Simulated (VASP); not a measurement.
# Electronic density of states of Re

Rhenium (Re) in the hexagonal space group P6₃/mmc, a = 2.750 Å and c = 4.443 Å. Calculated in VASP with the PBEsol functional (16 × 16 × 9 k-points). The cell was relaxed with PBEsol. Zero is the Fermi level.

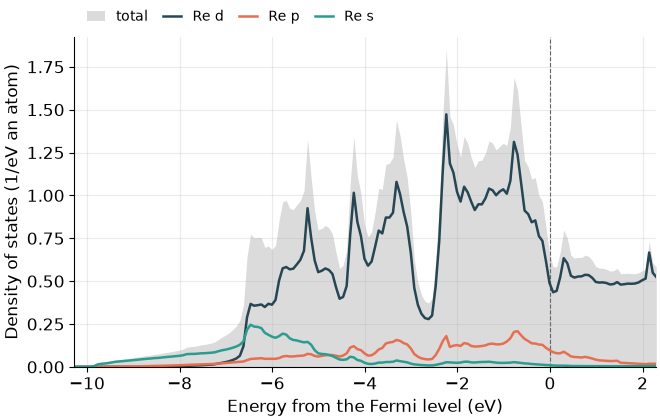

The density of states at the Fermi level is 0.65 per eV and atom; within 0.3 eV of it the states are mostly Re d (about 75 %), then Re p (15 %). The filled states reach without a break from zero down to about −9.8 eV and hold 7 electrons an atom; taken together they are mostly Re d (about 70 %). Shares are parts of the total, and like the curves by orbital they count only what lies inside spheres round the atoms. Spin–orbit coupling is left out; with Re in the crystal it would split and shift some of these bands.

Measured cost: 23 s on 2 MPI ranks of Intel Xeon 6975P-C (Granite Rapids), shared host (VASP, SCF and DOS, PBEsol, Re, 2 atoms, k-mesh 16×16×9, cutoff 400 eV).
